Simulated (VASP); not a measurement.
# Density of states of CdTe

CdTe in the cubic space group F4̄3m, with a = 6.410 Å. Calculated in VASP with the LDA functional (8 × 8 × 8 k-points). The cell was relaxed with LDA. Zero is the top of the valence band.

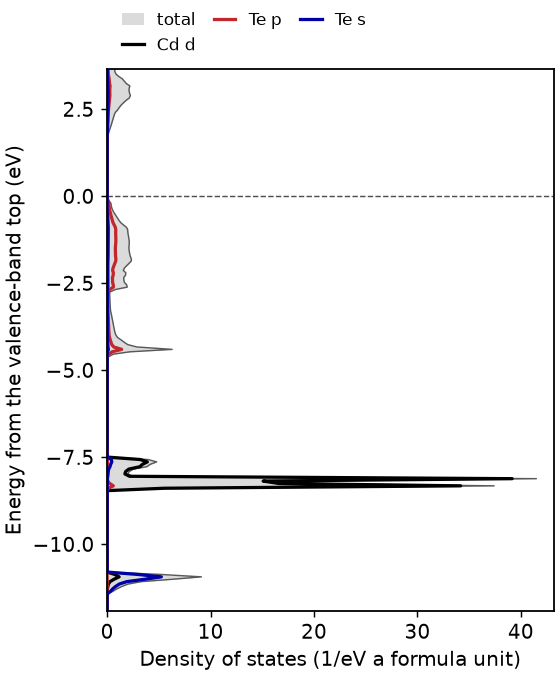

A gap of 0.65 eV parts the filled from the empty states on this mesh. The filled states reach without a break from zero down to about −4.6 eV and hold 6 electrons a formula unit; taken together they are mainly Te p (about 35 %). Below them, between −8.4 and −7.6 eV, lie states for 10 electrons: almost all Cd d. LDA puts such filled d levels too high, by one to three eV. Below them, between −11.4 and −10.9 eV, lie states for 2 electrons: mostly Te s (about 60 %). Gaps from LDA tend to be too small. Just above the gap the states are so sparse that the curve seems empty up to about 1.9 eV. Shares are parts of the total, and like the curves by orbital they count only what lies inside spheres round the atoms. Spin–orbit coupling is left out; with Te in the crystal it would split and shift some of these bands, gaps included.

Run time: 9.4 s on 2 MPI ranks of AMD EPYC 7R43 (Zen 3), shared host (VASP, SCF and DOS, LDA, CdTe, 2 atoms, k-mesh 8×8×8, cutoff 400 eV).
